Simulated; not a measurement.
# How many bands does the GW gap of CuBiPbS3 (Aikinite) need?, part 2 of 2

Wanted: a G0W0 gap for CuBiPbS3 (Aikinite) that is converged in bands and cutoff, or an estimate of the limit.

G0W0 on r2SCAN, plane waves, PAW. Known limits of the many-body steps: not at the basis limit; d shell near the gap, gap tends to lie low; no spin-orbit coupling; coarse k mesh.

So far. Step 4 (2917 empty bands, screening to 180 eV): Against the run with 2×4×2 mesh, 1588 empty bands, screening to 120 eV, hard PAW files, the gap moves by −0.010 eV.

In doubt: one-shot GW on d or f shells is unsure (steps 2, 3, 4, 5), so the values of those runs are not to be relied on.

### Step 5. Changing the k mesh: 2×6×2 mesh, 707 empty bands, screening to 70 eV, hard PAW files

A second mesh at equal bands and cutoff isolates the sampling error. Bands and cutoff differ from the step before, so it is read against an earlier run that matches them.

The input, input.yaml:

```yaml
crystal:
  lattice:
    - [11.638, 0.0, 0.0]
    - [0.0, 4.039, 0.0]
    - [0.0, 0.0, 11.319]
  atoms:
    - { symbol: Cu, position: [0.2338, 0.25, 0.2085] }
    - { symbol: Cu, position: [0.2662, 0.75, 0.7085] }
    - { symbol: Cu, position: [0.7338, 0.25, 0.2915] }
    - { symbol: Cu, position: [0.7662, 0.75, 0.7915] }
    - { symbol: Bi, position: [0.0189, 0.25, 0.6827] }
    - { symbol: Bi, position: [0.4811, 0.75, 0.1827] }
    - { symbol: Bi, position: [0.5189, 0.25, 0.8173] }
    - { symbol: Bi, position: [0.9811, 0.75, 0.3173] }
    - { symbol: Pb, position: [0.8329, 0.25, 0.0105] }
    - { symbol: Pb, position: [0.6671, 0.75, 0.5105] }
    - { symbol: Pb, position: [0.3329, 0.25, 0.4895] }
    - { symbol: Pb, position: [0.1671, 0.75, 0.9895] }
    - { symbol: S, position: [0.716, 0.25, 0.6986] }
    - { symbol: S, position: [0.784, 0.75, 0.1986] }
    - { symbol: S, position: [0.216, 0.25, 0.8014] }
    - { symbol: S, position: [0.284, 0.75, 0.3014] }
    - { symbol: S, position: [0.0467, 0.25, 0.14] }
    - { symbol: S, position: [0.4533, 0.75, 0.64] }
    - { symbol: S, position: [0.5467, 0.25, 0.36] }
    - { symbol: S, position: [0.9533, 0.75, 0.86] }
    - { symbol: S, position: [0.3775, 0.25, 0.0559] }
    - { symbol: S, position: [0.1225, 0.75, 0.5559] }
    - { symbol: S, position: [0.8775, 0.25, 0.4441] }
    - { symbol: S, position: [0.6225, 0.75, 0.9441] }
kpoints:
  mp_grid: { grid: [2, 6, 2] }
hamiltonian:
  xc: r2scan
  pseudopotentials: { kind: paw, source: dft }
scf:
  occupations: { method: fixed }
gw:
  n_empty_bands: 707
  ecut_chi: 70.0
  qp_bands: [v4, c4]
  qp_kpoints: band_edges
  screening: { model: contour_deformation }
```

On the command line:

```console
$ dft run input.yaml --threads 16 --pin off --max-ram 82944MiB --backend cuda --events-out ev --progress --plain --runs-dir out --devices 1 --max-vram 78GiB
```

Numbers of over 12 decimals in the logs are rounded to 6 here.

What it wrote:

```text
GPUs: using 1 of 1 available (devices: 1).
[...]
Crystal: 24 atoms, lattice volume = 532.060 Å³
Basis set: ecut = 700 eV, 22375 PW (Γ), exchange–correlation on 480×160×480 points (64 copies of the dense FFT grid, shifted against one another)
Bands: 197, of which v1, the nominal top of the filled ones, is band 164 counted from 1 (163 counted from 0)
Symmetry: 8 space group operations
[...]
k-points: 16 of 24
[...]
8   166     11.5646   -11.4170    -2.8447   -14.4967  0.7802    11.8003    11.7996  root
     8   167     11.5994   -10.7037    -3.0355   -13.9771  0.7825    11.8381    11.8373  root
[...]
15   165     11.9806   -10.1235    -3.1779   -13.5355  0.7789    12.2156    12.2147  root
    15   166     11.9806   -10.1235    -3.1779   -13.5355  0.7789    12.2156    12.2147  root
    15   167     11.9806   -10.1235    -3.1779   -13.5355  0.7789    12.2156    12.2147  root
    15   168     11.9806   -10.1235    -3.1779   -13.5355  0.7789    12.2156    12.2147  root
[key lines of the parts left out:]
SCF converged after 12 iterations
```

Wall time 2.6 min (1 × NVIDIA GB200 (shared by 2 runs) with 16 threads of Arm Neoverse V2, shared host); peak memory 17 GiB; 7 min of CPU time.

Numbers from this step:

* bands summed: 871
* RPA ε∞ on this mesh (eigenvalues): 11.86, 13.22, 13.27
* plane waves in the screening matrix: 721
* G0W0 gap on the mesh: 1.123 eV
* k of the valence top: 0, 0, -0.5
* k of the conduction bottom: 0, 0, -0.5
* starting gap on the mesh: 0.9632 eV
* least direct G0W0 gap on the computed points: 1.123 eV

Against the run with 2×4×2 mesh, 707 empty bands, screening to 70 eV, hard PAW files, the gap moves by +0.11 eV, while the start moved by +0.10 eV. A band edge is found at another k point on this mesh.

### Step 6. Side by side

Times are wall times on 1 × NVIDIA GB200 (shared by 2 runs) with 16 threads of Arm Neoverse V2, shared host, good to a factor of about two.

| mesh | files | frequency | bands summed | cutoff (eV) | start (eV) | G0W0 (eV) | time | host memory (GiB) |
| --- | --- | --- | --- | --- | --- | --- | --- | --- |
| 2×4×2 | hard PAW | contour deformation | 871 | 70 | 0.860 | 1.014 | 78 s | 14 |
| 2×4×2 | hard PAW | contour deformation | 1752 | 120 | 0.860 | 0.866 | 3.6 min | 21 |
| 2×4×2 | hard PAW | contour deformation | 3081 | 180 | 0.860 | 0.856 | 8.4 min | 35 |
| 2×6×2 | hard PAW | contour deformation | 871 | 70 | 0.963 | 1.123 | 2.6 min | 17 |

The parts of the quasiparticle energy at the two band edges (eV; QP = start + Σx + Σc − Vxc):

| run | edge | start | Σx | Σc | Vxc | Z | QP |
| --- | --- | --- | --- | --- | --- | --- | --- |
| 871 bands | valence top | 10.19 | -29.96 | 4.29 | -25.71 | 0.71 | 10.22 |
| 871 bands | conduction bottom | 11.05 | -10.07 | -2.94 | -13.19 | 0.79 | 11.23 |
| 1752 bands | valence top | 10.19 | -29.96 | 4.24 | -25.71 | 0.71 | 10.18 |
| 1752 bands | conduction bottom | 11.05 | -10.07 | -3.13 | -13.19 | 0.78 | 11.04 |
| 3081 bands | valence top | 10.19 | -29.96 | 4.16 | -25.71 | 0.71 | 10.10 |
| 3081 bands | conduction bottom | 11.05 | -10.07 | -3.22 | -13.19 | 0.78 | 10.95 |

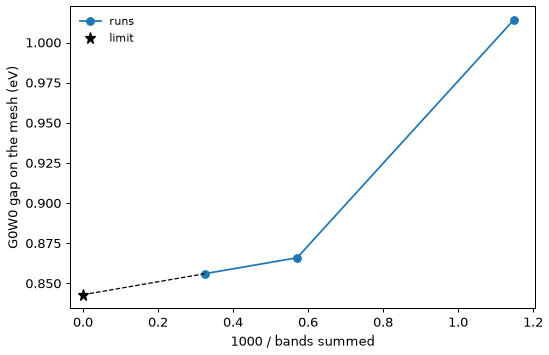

The gap against one over the number of bands; the dashed line carries the two highest rungs to the limit.

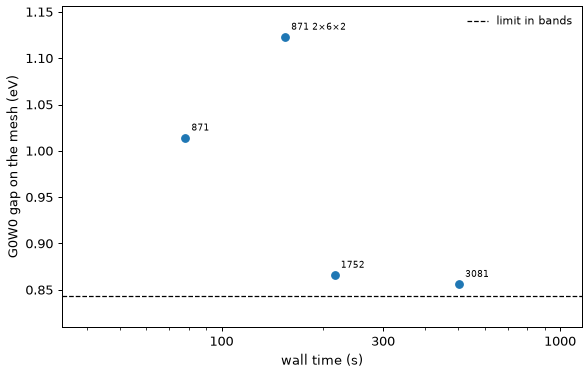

Result against wall time.

### Step 7. Results

```yaml
871_bands_70_ev: 1.014 eV
1752_bands_120_ev: 0.866 eV
3081_bands_180_ev: 0.856 eV
estimated_limit_in_bands_and_cutoff: 0.84 eV
mesh_and_start: 2×4×2, r2SCAN
```

What this shows: A line in one over the bands through the two highest rungs gives 0.84 eV, −0.01 eV from the top rung; the pair below gives 0.72 eV, so the series converges faster than that law. The rungs stand 0.17 eV (871 bands), 0.02 eV (1752 bands) and 0.01 eV (3081 bands) from it. From 871 to 3081 bands the gap moves by −0.16 eV while the time grows 6.4-fold. Σc changes by −0.12 eV at the valence top and −0.28 eV at the conduction bottom, so the conduction edge carries most of the change. On the 2×6×2 mesh in place of 2×4×2 the gap differs by +0.11 eV, of which +0.10 eV is already in the start. The cheapest rung within 0.1 eV of this estimate is that with 1752 bands (3.6 min). Gaps are over the mesh's points; an edge off the mesh would be missed. The 2×4×2 mesh is coarse for this cell (its supercell is 16 Å along the shortest edge). The RPA ε∞ on it, from the r2SCAN start, is 12.03, 13.11 and 13.41; such meshes misread the long-range screening, most where the gap is narrow. Where an edge is built on 6p states of lead, bismuth or thallium, scalar-relativistic gaps usually stand too wide, by a few tenths to over one eV. A d shell, filled or nearly so, lies near the gap. One-shot GW converges very slowly in bands there, not always from below, and on a semilocal start the gap tends to come out low; starts rich in exact exchange can overshoot instead. The many-body steps are scalar-relativistic: spin-orbit coupling is not in them.

[Paths, hosts, dates, memory and timing lines, banners, echoed tables and standing remarks are left out of the program output.]

[Logs are printed without paths, hosts, clocks, repeated set-up lines and the standing remarks that a program may print on its own settings, such as how far it seeks lower states.]

[Runs of the session that timed out or met a known fault of the program may be left out.]

[Cells called generated may have been cut or substituted from an entry of the Crystallography Open Database or the Materials Project.]

[Hosts, paths, dates, database ids (printed as entryN), source tags and the programs' standing remarks are cut or masked in the printed files.]
